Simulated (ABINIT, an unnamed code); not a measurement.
# CsH (Fm-3m): the gap against temperature

Wanted: the electron-phonon correction to the gap of CsH (Fm-3m).

Program: ABINIT 10.8.3. Level of theory: DFT LDA, scalar-relativistic, plane waves, PseudoDojo norm-conserving pseudopotentials. Results are calculated unless marked as measured.

The database entry behind the starting cell differs from later determinations by our own check (0.1 to 0.3 % short, probably kX units), so it need not match the best structure at ambient conditions.

## Step 1: The structure

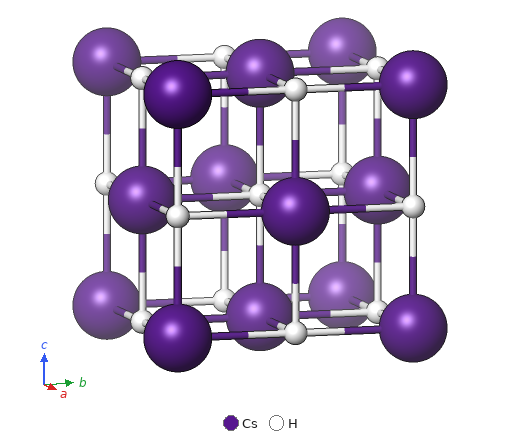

The starting structure, seen slightly off an axis (caesium purple, hydrogen white). This picture shows the conventional cell, with its axes. Some periodic images of atoms are drawn too.

Structure file:

```cif
data_structure
_symmetry_space_group_name_H-M 'P 1'
_symmetry_Int_Tables_number 1
_cell_length_a 4.3134
_cell_length_b 4.3134
_cell_length_c 4.3134
_cell_angle_alpha 60.000
_cell_angle_beta 60.000
_cell_angle_gamma 60.000
_cell_volume 56.75
loop_
_atom_site_label
_atom_site_type_symbol
_atom_site_fract_x
_atom_site_fract_y
_atom_site_fract_z
_atom_site_occupancy
Cs1 Cs 0.00000 0.00000 0.00000 1
H2 H 0.50000 0.50000 0.50000 1
```

## Step 2: Relaxation

The harmonic expansion starts where the forces on the atoms vanish, and stress shifts the frequencies, so cell and atoms are relaxed with tight thresholds.

The starting cell comes from a relaxation made beforehand in the unnamed code (LDA, PseudoDojo NC).

relax.abi

```
# relaxation
ionmov 2
optcell 2
ecutsm 0.5
dilatmx 1.08
ntime 40
tolmxf 1.0d-05
tolvrs 1.0d-14
prtwf 0
prtden 0
chksymtnons 0

# basis, mesh and filling
ecut 31.0
ngkpt 6 6 6
nshiftk 1
shiftk 0.0 0.0 0.0
istwfk *1
occopt 1
nband 5
nstep 100
diemac 9.0
prtebands 0
prtgsr 0
useylm 1

# cell and atoms
acell 8.151201906 8.151201906 8.151201906
rprim 
    -0.7071067812 0.0 0.7071067812
    0.0 0.7071067812 0.7071067812
    -0.7071067812 0.7071067812 0.0
ntypat 2
znucl 55 1
natom 2
typat 1 2
xred 
    0.0 0.0 0.0
    0.5 0.5 0.5
pp_dirpath "./pseudo"
pseudos "Cs.upf, H.upf"
```

The run is started by

```
> OMP_NUM_THREADS=1 mpirun -n 2 abinit relax.abi > relax.log
```

Numbers of over 12 decimals in the logs are rounded to 6 here.

relax.abo, the main output file:

```text
[banners, grids, parts of the stress and lines that vanish by symmetry left out]
- input  file    -> relax.abi
- output file    -> relax.abo
- root for input  files -> relaxi
[...]
Symmetries : space group Fm -3 m (#225); Bravais cF (face-center cubic)
[...]
mpw =        3996          nfft =      110592          nkpt =          16
[...]
== DATASET  1 ==================================================================
[...]
cutoff_energies: {ecut:  31.0, pawecutdg:  -1.0, }
[...]
ETOT  1  -23.991222054485    -2.399E+01 3.428E-02 2.064E+02
 ETOT  2  -24.028188999738    -3.697E-02 1.309E-05 1.451E+00
 ETOT  3  -24.028245225818    -5.623E-05 1.689E-06 8.454E-02
 ETOT  4  -24.028248971861    -3.746E-06 2.231E-07 2.675E-04
 ETOT  5  -24.028249039518    -6.766E-08 1.074E-08 1.056E-04
[...]
At SCF step   13       vres2   =  9.52E-16 < tolvrs=  1.00E-14 =>converged.
[...]
sigma(1 1)=  1.05718988E-06  sigma(3 2)=  0.00000000E+00
  sigma(2 2)=  1.05718988E-06  sigma(3 1)=  0.00000000E+00
  sigma(3 3)=  1.05718988E-06  sigma(2 1)=  0.00000000E+00
[...]
convergence: {deltae:  2.522E-13, res2:  9.524E-16, residm:  1.154E-17, diffor: null, }
etotal    :  -2.40282491E+01
[...]
ETOT  1  -24.028249086287    -2.403E+01 1.979E-09 6.055E-05
[...]
At SCF step    7       vres2   =  3.19E-15 < tolvrs=  1.00E-14 =>converged.
[...]
sigma(1 1)=  1.01820283E-06  sigma(3 2)=  0.00000000E+00
  sigma(2 2)=  1.01820283E-06  sigma(3 1)=  0.00000000E+00
  sigma(3 3)=  1.01820283E-06  sigma(2 1)=  0.00000000E+00
[...]
convergence: {deltae:  3.055E-13, res2:  3.185E-15, residm:  1.646E-17, diffor: null, }
etotal    :  -2.40282491E+01
[...]
ETOT  1  -24.028247316509    -2.403E+01 1.517E-02 4.090E-02
[...]
ETOT  9  -24.028249573647     1.027E-12 4.776E-15 1.309E-13
 ETOT 10  -24.028249573647     2.167E-13 2.583E-14 5.212E-16
 At SCF step   10       vres2   =  5.21E-16 < tolvrs=  1.00E-14 =>converged.
[...]
sigma(1 1)=  4.60624743E-09  sigma(3 2)=  0.00000000E+00
  sigma(2 2)=  4.60624743E-09  sigma(3 1)=  0.00000000E+00
  sigma(3 3)=  4.60624743E-09  sigma(2 1)=  0.00000000E+00
[...]
convergence: {deltae:  2.167E-13, res2:  5.212E-16, residm:  2.583E-14, diffor: null, }
etotal    :  -2.40282496E+01
[...]
At Broyd/MD step   3, gradients are converged :
[...]
sigma(1 1)=  4.60624743E-09  sigma(3 2)=  0.00000000E+00
  sigma(2 2)=  4.60624743E-09  sigma(3 1)=  0.00000000E+00
  sigma(3 3)=  4.60624743E-09  sigma(2 1)=  0.00000000E+00
[...]
- sigma(1 1)=  1.35520478E-04  sigma(3 2)=  0.00000000E+00
- sigma(2 2)=  1.35520478E-04  sigma(3 1)=  0.00000000E+00
- sigma(3 3)=  1.35520478E-04  sigma(2 1)=  0.00000000E+00
[...]
fcart     -0.0000000000E+00 -0.0000000000E+00 -0.0000000000E+00
           strten      4.6062474291E-09  4.6062474299E-09  4.6062474297E-09
================================================================================

[key lines of the parts left out:]
pressure_GPa:  -1.3552E-04
Total energy (etotal) [Ha]= -2.40282495736471E+01
```

The job ended after 31 s (2 MPI ranks of Arm Neoverse N1, shared host; 63 s of CPU time).

Little changed from the start: no atom moved by 0.005 Å and no cell edge by 0.1 %.

Numbers from this step:

| Item | Value |
| --- | --- |
| volume per atom | 28.30 Å³ |
| pressure | -1.36e-4 GPa |

The volume changes by -0.3 % from the cell with which this run began.

## Step 3: Ground state

First-order wavefunctions inherit every error of the ground state, hence the very tight tolvrs.

gs.abi

```
# ground state
tolvrs 1.0d-16
prtden 1
prtwf 1
prtpot 1

# basis, mesh and filling
ecut 31.0
ngkpt 6 6 6
nshiftk 1
shiftk 0.0 0.0 0.0
istwfk *1
occopt 1
nband 5
nstep 100
diemac 9.0
prtebands 0
prtgsr 0
useylm 1

# cell and atoms
acell 8.144209113 8.144209113 8.144209113
rprim 
    -0.7071067812 0.0 0.7071067812
    0.0 0.7071067812 0.7071067812
    -0.7071067812 0.7071067812 0.0
ntypat 2
znucl 55 1
natom 2
typat 1 2
xred 
    0.0 0.0 0.0
    0.5 0.5 0.5
pp_dirpath "./pseudo"
pseudos "Cs.upf, H.upf"
```

The run is started by

```
> OMP_NUM_THREADS=1 mpirun -n 2 abinit gs.abi > gs.log
```

gs.abo, the main output file:

```text
[banners, grids, parts of the stress and lines that vanish by symmetry left out]
- input  file    -> gs.abi
- output file    -> gs.abo
- root for input  files -> gsi
[...]
Symmetries : space group Fm -3 m (#225); Bravais cF (face-center cubic)
[...]
mpw =        3173          nfft =       91125          nkpt =          16
[...]
== DATASET  1 ==================================================================
[...]
cutoff_energies: {ecut:  31.0, pawecutdg:  -1.0, }
[...]
ETOT  1  -24.002648523780    -2.400E+01 1.022E-02 2.340E+02
 ETOT  2  -24.027535387476    -2.489E-02 1.601E-05 3.887E+00
 ETOT  3  -24.028237743660    -7.024E-04 1.006E-05 2.205E-01
 ETOT  4  -24.028253538994    -1.580E-05 6.760E-07 1.790E-04
 ETOT  5  -24.028253596367    -5.737E-08 3.025E-08 3.623E-05
[...]
ETOT 13  -24.028253600950    -4.263E-14 6.091E-18 4.369E-15
 ETOT 14  -24.028253600950    -2.096E-13 1.009E-18 4.830E-18
 At SCF step   14       vres2   =  4.83E-18 < tolvrs=  1.00E-16 =>converged.
[...]
sigma(1 1)=  9.64264682E-07  sigma(3 2)=  0.00000000E+00
  sigma(2 2)=  9.64264682E-07  sigma(3 1)=  0.00000000E+00
  sigma(3 3)=  9.64264682E-07  sigma(2 1)=  0.00000000E+00
[...]
convergence: {deltae: -2.096E-13, res2:  4.830E-18, residm:  1.009E-18, diffor: null, }
etotal    :  -2.40282536E+01
[...]
sigma(1 1)=  9.64264682E-07  sigma(3 2)=  0.00000000E+00
  sigma(2 2)=  9.64264682E-07  sigma(3 1)=  0.00000000E+00
  sigma(3 3)=  9.64264682E-07  sigma(2 1)=  0.00000000E+00
[...]
- sigma(1 1)=  2.83696464E-02  sigma(3 2)=  0.00000000E+00
- sigma(2 2)=  2.83696464E-02  sigma(3 1)=  0.00000000E+00
- sigma(3 3)=  2.83696464E-02  sigma(2 1)=  0.00000000E+00
[...]
fcart     -0.0000000000E+00 -0.0000000000E+00 -0.0000000000E+00
           strten      9.6426468226E-07  9.6426468226E-07  9.6426468226E-07
================================================================================

[key lines of the parts left out:]
pressure_GPa:  -2.8370E-02
```

Run time: 16 s. Hardware: 2 MPI ranks; 32 s of CPU time.

Numbers from this step:

```
pressure : -0.02837 GPa
```

The cell stands at -0.028 GPa, close enough for phonons.

## Step 4: The gap at rest

Empty bands on the ground state's density check that the gap assumed so far is there in this cell.

gap.abi

```
# empty bands on the ground state's density
iscf -2
getden_filepath "gso_DEN"
tolwfr 1.0d-12
nbdbuf 2
prtwf 0

# basis, mesh and filling
ecut 31.0
ngkpt 6 6 6
nshiftk 1
shiftk 0.0 0.0 0.0
istwfk *1
occopt 1
nband 9
nstep 100
diemac 9.0
prtebands 0
prtgsr 0
useylm 1

# cell and atoms
acell 8.144209113 8.144209113 8.144209113
rprim 
    -0.7071067812 0.0 0.7071067812
    0.0 0.7071067812 0.7071067812
    -0.7071067812 0.7071067812 0.0
ntypat 2
znucl 55 1
natom 2
typat 1 2
xred 
    0.0 0.0 0.0
    0.5 0.5 0.5
pp_dirpath "./pseudo"
pseudos "Cs.upf, H.upf"
```

The run is started by

```
> OMP_NUM_THREADS=1 mpirun -n 2 abinit gap.abi > gap.log
```

gap.abo, the main output file:

```text
[banners, grids, parts of the stress and lines that vanish by symmetry left out]
- input  file    -> gap.abi
- output file    -> gap.abo
- root for input  files -> gapi
[...]
Symmetries : space group Fm -3 m (#225); Bravais cF (face-center cubic)
[...]
mpw =        3173          nfft =       91125          nkpt =          16
[...]
== DATASET  1 ==================================================================
[...]
cutoff_energies: {ecut:  31.0, pawecutdg:  -1.0, }
[...]
-outvars: echo values of variables after computation
            acell      8.1442091130E+00  8.1442091130E+00  8.1442091130E+00 Bohr
================================================================================
```

Wall time 16 s (2 MPI ranks).

Numbers from this step:

| Property | Result |
| --- | --- |
| gap on the k-mesh | 1.752 eV |

In this cell the gap on the mesh is 1.8 eV, direct, so fixed occupations hold.

## Step 5: Zone-centre response

The derivative of the wavefunctions by k comes first, since the response to a field is built on it; then the field and the displacements that symmetry doesn't supply are solved at q = 0.

It reads the wavefunctions written in step 3.

dfpt_gamma.abi

```
ndtset 2

# common to the responses
getwfk_filepath "gso_WFK"
kptopt 2
nqpt 1
qpt 0.0 0.0 0.0
asr 0
chneut 0

# d/dk
rfelfd1 2
rfdir1 1 1 1
iscf1 -3
tolwfr1 1.0d-20

# displacements, field
rfphon2 1
rfatpol2 1 2
rfdir2 1 1 1
rfelfd2 3
getddk2 1
tolvrs2 1.0d-10
prtwf2 0
prtpot2 1

# basis, mesh and filling
ecut 31.0
ngkpt 6 6 6
nshiftk 1
shiftk 0.0 0.0 0.0
istwfk *1
occopt 1
nband 5
nstep 100
diemac 9.0
prtebands 0
prtgsr 0
useylm 1

# cell and atoms
acell 8.144209113 8.144209113 8.144209113
rprim 
    -0.7071067812 0.0 0.7071067812
    0.0 0.7071067812 0.7071067812
    -0.7071067812 0.7071067812 0.0
ntypat 2
znucl 55 1
natom 2
typat 1 2
xred 
    0.0 0.0 0.0
    0.5 0.5 0.5
pp_dirpath "./pseudo"
pseudos "Cs.upf, H.upf"
```

The run is started by

```
> OMP_NUM_THREADS=1 mpirun -n 2 abinit dfpt_gamma.abi > dfpt_gamma.log
```

dfpt_gamma.abo, the main output file:

```text
[banners, grids, parts of the stress and lines that vanish by symmetry left out]
- input  file    -> dfpt_gamma.abi
- output file    -> dfpt_gamma.abo
- root for input  files -> dfpt_gammai
[...]
DATASET    1 : space group Fm -3 m (#225); Bravais cF (face-center cubic)
[...]
nfft =       91125          nkpt =         112
[...]
DATASET    2 : space group Fm -3 m (#225); Bravais cF (face-center cubic)
[...]
nfft =       91125          nkpt =         112
[...]
== DATASET  1 ==================================================================
[...]
cutoff_energies: {ecut:  31.0, pawecutdg:  -1.0, }
[...]
-  1.00000   1.00000  180309                  znucl, zion, pspdat
[...]
Perturbation : derivative vs k along direction   1
[...]
-ETOT  1  -10.150782701448     -1.015E+01 8.485E-02 0.000E+00
 ETOT  2  -10.156737604281     -5.955E-03 4.838E-04 0.000E+00
 ETOT  3  -10.156895402938     -1.578E-04 2.669E-05 0.000E+00
 ETOT  4  -10.156902048703     -6.646E-06 1.421E-06 0.000E+00
 ETOT  5  -10.156902384517     -3.358E-07 1.143E-07 0.000E+00
[...]
At SCF step   17   max residual=  9.97E-21 < tolwfr=  1.00E-20 =>converged.
[...]
Perturbation : derivative vs k along direction   2
[...]
-ETOT  1  -10.150791502917     -1.015E+01 8.485E-02 0.000E+00
[...]
At SCF step   17   max residual=  9.97E-21 < tolwfr=  1.00E-20 =>converged.
[...]
Perturbation : derivative vs k along direction   3
[...]
-ETOT  1  -10.150782701685     -1.015E+01 8.485E-02 0.000E+00
[...]
At SCF step   17   max residual=  9.97E-21 < tolwfr=  1.00E-20 =>converged.
[...]
1        1       1.9531870492   -0.0000000000
     1        2      -0.9765935246    0.0000000000
     1        3      -0.9765935246   -0.0000000000
     2        1      -0.9765935246    0.0000000000
     2        2       1.9531870491   -0.0000000000
     2        3       0.9765935246   -0.0000000000
     3        1      -0.9765935246   -0.0000000000
     3        2       0.9765935246   -0.0000000000
     3        3       1.9531870492    0.0000000000
[...]
== DATASET  2 ==================================================================
[...]
cutoff_energies: {ecut:  31.0, pawecutdg:  -1.0, }
[...]
Perturbation : displacement of atom   1   along direction   1
[...]
-ETOT  1  0.862245     -6.195E+02 3.075E+00 5.048E+01
[...]
At SCF step   10       vres2   =  6.75E-12 < tolvrs=  1.00E-10 =>converged.
[...]
Perturbation : displacement of atom   2   along direction   1
[...]
-ETOT  1  0.774922     -6.263E+01 2.691E-01 1.348E+03
[...]
At SCF step   10       vres2   =  5.14E-11 < tolvrs=  1.00E-10 =>converged.
[...]
Perturbation : homogeneous electric field along direction   1
[...]
-ETOT  1  -66.678599608099     -6.668E+01 5.731E+00 1.967E+04
[...]
ETOT 10  -71.754220095387     -1.661E-10 1.779E-11 2.169E-09
 ETOT 11  -71.754220095397     -9.180E-12 1.287E-12 1.781E-11
 At SCF step   11       vres2   =  1.78E-11 < tolvrs=  1.00E-10 =>converged.
[...]
Dielectric tensor, in cartesian coordinates,
[...]
1    4   1    4         3.6440666401        -0.0000000000
   1    4   2    4         0.0000000000        -0.0000000000
   1    4   3    4         0.0000000000        -0.0000000000
   2    4   1    4         0.0000000000        -0.0000000000
   2    4   2    4         3.6440666401        -0.0000000000
   2    4   3    4        -0.0000000000        -0.0000000000
   3    4   1    4         0.0000000000        -0.0000000000
   3    4   2    4        -0.0000000000        -0.0000000000
   3    4   3    4         3.6440666401        -0.0000000000
  Effective charges, in cartesian coordinates,
[...]
1    1   1    4         1.1548541020         0.0000000000
   2    1   1    4         0.0000000000         0.0000000000
   3    1   1    4        -0.0000000000         0.0000000000
   1    2   1    4        -1.1589952739         0.0000000000
   2    2   1    4         0.0000000000         0.0000000000
[...]
Effective charges, in cartesian coordinates,
[...]
2    4   1    2         0.0000000000         0.0000000000
   3    4   1    2         0.0000000000         0.0000000000
   1    4   2    2         0.0000000000         0.0000000000
   2    4   2    2        -1.1589952941         0.0000000000
   3    4   2    2         0.0000000000         0.0000000000
   1    4   3    2        -0.0000000000         0.0000000000
   2    4   3    2         0.0000000000         0.0000000000
   3    4   3    2        -1.1589952941         0.0000000000
  Phonon wavevector (reduced coordinates) :  0.00000  0.00000  0.00000
 Phonon energies in Hartree :
[...]
Phonon frequencies in cm-1    :
-  7.755449E-02  7.755506E-02  7.755676E-02  4.521943E+02  4.521943E+02
-  4.521943E+02
  Phonon at Gamma, with non-analyticity in the
[...]
Phonon energies in Hartree :
[...]
Phonon frequencies in cm-1    :
-  7.755449E-02  7.755506E-02  1.338654E-01  4.521943E+02  4.521943E+02
-  7.244320E+02
  Phonon at Gamma, with non-analyticity in the
[...]
Phonon energies in Hartree :
[...]
Phonon frequencies in cm-1    :
-  7.755449E-02  7.755676E-02  1.338644E-01  4.521943E+02  4.521943E+02
-  7.244320E+02
  Phonon at Gamma, with non-analyticity in the
[...]
Phonon energies in Hartree :
[...]
Phonon frequencies in cm-1    :
-  7.755506E-02  7.755676E-02  1.338641E-01  4.521943E+02  4.521943E+02
-  7.244320E+02
[...]
fcart2     0.0000000000E+00  0.0000000000E+00  0.0000000000E+00
           strten2     0.0000000000E+00  0.0000000000E+00  0.0000000000E+00
================================================================================
```

It took 7.1 min on 2 MPI ranks.

This step gave:

* miss of the charge sum rule: 0.004141 e
* largest acoustic frequency at the zone centre before the sum rule: 0.08 cm⁻¹
* highest optical zone-centre mode (no LO-TO term): 452.2 cm⁻¹
* lowest optical zone-centre mode: 452.2 cm⁻¹
* mean high-frequency dielectric constant: 3.644
* largest Born charge in size (third of the trace): 1.159 e

Born charge (rows field, columns displacement), before the sum rule (e), principal values of the symmetric part by kind of site:

```tsv
atom	atoms with these values	low	middle	high	mean
Cs1	1	1.15	1.15	1.15	1.15
H2	1	-1.16	-1.16	-1.16	-1.16
```

In full for H2:

```
-1.16  0.00  0.00
 0.00 -1.16  0.00
 0.00  0.00 -1.16
```

High-frequency dielectric tensor:

```
3.64 0.00 0.00
0.00 3.64 0.00
0.00 0.00 3.64
```

The acoustic modes at Γ come out as far as 0.1 cm⁻¹ from zero, where they should vanish, a small numerical error; the Born charges miss their sum rule by 0.0041 e, which is good.

## Step 6: Phonons on a q mesh

Linear response treats each wavevector of the 2×2×2 mesh in the unit cell; the first-order potentials are kept for the electron-phonon matrix elements.

dfpt_q.abi

```
ndtset 2

# wavevectors
qpt1 0.5 0.0 0.0
qpt2 0.5 0.5 0.0

# displacements
getwfk_filepath "gso_WFK"
getwfq_filepath "gso_WFK"
kptopt 3
nqpt 1
rfphon 1
rfatpol 1 2
rfdir 1 1 1
tolvrs 1.0d-10
prtwf 0
prtpot 1

# basis, mesh and filling
ecut 31.0
ngkpt 6 6 6
nshiftk 1
shiftk 0.0 0.0 0.0
istwfk *1
occopt 1
nband 5
nstep 100
diemac 9.0
prtebands 0
prtgsr 0
useylm 1

# cell and atoms
acell 8.144209113 8.144209113 8.144209113
rprim 
    -0.7071067812 0.0 0.7071067812
    0.0 0.7071067812 0.7071067812
    -0.7071067812 0.7071067812 0.0
ntypat 2
znucl 55 1
natom 2
typat 1 2
xred 
    0.0 0.0 0.0
    0.5 0.5 0.5
pp_dirpath "./pseudo"
pseudos "Cs.upf, H.upf"
```

The run is started by

```
> OMP_NUM_THREADS=1 mpirun -n 2 abinit dfpt_q.abi > dfpt_q.log
```

dfpt_q.abo, the main output file:

```text
[banners, grids, parts of the stress and lines that vanish by symmetry left out]
- input  file    -> dfpt_q.abi
- output file    -> dfpt_q.abo
- root for input  files -> dfpt_qi
[...]
DATASET    1 : space group Fm -3 m (#225); Bravais cF (face-center cubic)
[...]
nfft =       91125          nkpt =         216
[...]
DATASET    2 : space group Fm -3 m (#225); Bravais cF (face-center cubic)
[...]
nfft =       91125          nkpt =         216
[...]
== DATASET  1 ==================================================================
[...]
cutoff_energies: {ecut:  31.0, pawecutdg:  -1.0, }
[...]
Perturbation : displacement of atom   1   along direction   1
[...]
-ETOT  1   1.518768     -7.286E+02 3.079E+00 1.752E+03
 ETOT  2   1.115798     -4.030E-01 6.894E-03 3.855E+01
 ETOT  3   1.111042     -4.756E-03 2.577E-04 6.605E+01
 ETOT  4   1.107724     -3.318E-03 2.460E-05 1.628E-01
 ETOT  5   1.107696     -2.779E-05 2.864E-06 1.159E-01
[...]
At SCF step   12       vres2   =  3.76E-11 < tolvrs=  1.00E-10 =>converged.
[...]
Perturbation : displacement of atom   1   along direction   2
[...]
-ETOT  1  0.926261     -6.275E+02 3.083E+00 2.234E+01
[...]
At SCF step   10       vres2   =  1.87E-11 < tolvrs=  1.00E-10 =>converged.
[...]
Perturbation : displacement of atom   2   along direction   1
[...]
-ETOT  1   2.324073     -6.244E+01 5.086E-01 2.035E+04
[...]
At SCF step   12       vres2   =  4.38E-12 < tolvrs=  1.00E-10 =>converged.
[...]
Perturbation : displacement of atom   2   along direction   2
[...]
-ETOT  1   1.125193     -6.238E+01 5.014E-01 1.820E+03
[...]
At SCF step   11       vres2   =  8.81E-13 < tolvrs=  1.00E-10 =>converged.
[...]
Phonon wavevector (reduced coordinates) :  0.50000  0.00000  0.00000
 Phonon energies in Hartree :
[...]
Phonon frequencies in cm-1    :
-  4.180450E+01  4.180450E+01  6.408380E+01  5.672322E+02  5.672322E+02
-  7.396427E+02
[...]
== DATASET  2 ==================================================================
[...]
cutoff_energies: {ecut:  31.0, pawecutdg:  -1.0, }
[...]
Perturbation : displacement of atom   1   along direction   1
[...]
-ETOT  1   1.358518     -6.931E+02 3.081E+00 6.162E+02
[...]
At SCF step   10       vres2   =  8.51E-11 < tolvrs=  1.00E-10 =>converged.
[...]
Perturbation : displacement of atom   2   along direction   1
[...]
-ETOT  1   1.289386     -6.303E+01 2.658E-01 7.263E+03
[...]
ETOT 11  0.619538     -1.464E-12 1.956E-13 1.504E-10
 ETOT 12  0.619538     -7.816E-14 1.464E-14 4.100E-12
 At SCF step   12       vres2   =  4.10E-12 < tolvrs=  1.00E-10 =>converged.
[...]
Phonon wavevector (reduced coordinates) :  0.50000  0.50000  0.00000
 Phonon energies in Hartree :
[...]
Phonon frequencies in cm-1    :
-  2.743469E+01  2.743469E+01  5.726984E+01  4.716771E+02  4.716771E+02
-  5.189685E+02
[...]
strten1     0.0000000000E+00  0.0000000000E+00  0.0000000000E+00
           strten2     0.0000000000E+00  0.0000000000E+00  0.0000000000E+00
================================================================================
```

The job ended after 11 min (2 MPI ranks; 22 min of CPU time).

Numbers from this step:

- lowest mode on the q mesh (acoustic ones at the zone centre apart): 27.43 cm⁻¹

Frequencies (cm⁻¹) before the sum rule at the irreducible wavevectors but Γ, which is solved apart; negative means imaginary. Frequencies by wavevector:

```tsv
q (fractions)	star	mode 1	mode 2	mode 3	mode 4	mode 5	mode 6
0.5 0 0	4	41.8	41.8	64.08	567.2	567.2	739.6
0.5 0.5 0	3	27.43	27.43	57.27	471.7	471.7	519
```

(Part 1 of 5 ends here.)

[Host names and launcher messages were left out of these logs when they were recorded.]

[Logs are printed without paths, hosts, clocks, repeated set-up lines and the standing remarks that a program may print on its own settings, such as how far it seeks lower states.]

[Hosts, paths, dates, database ids (printed as entryN), source tags and the programs' standing remarks are cut or masked in the printed files.]
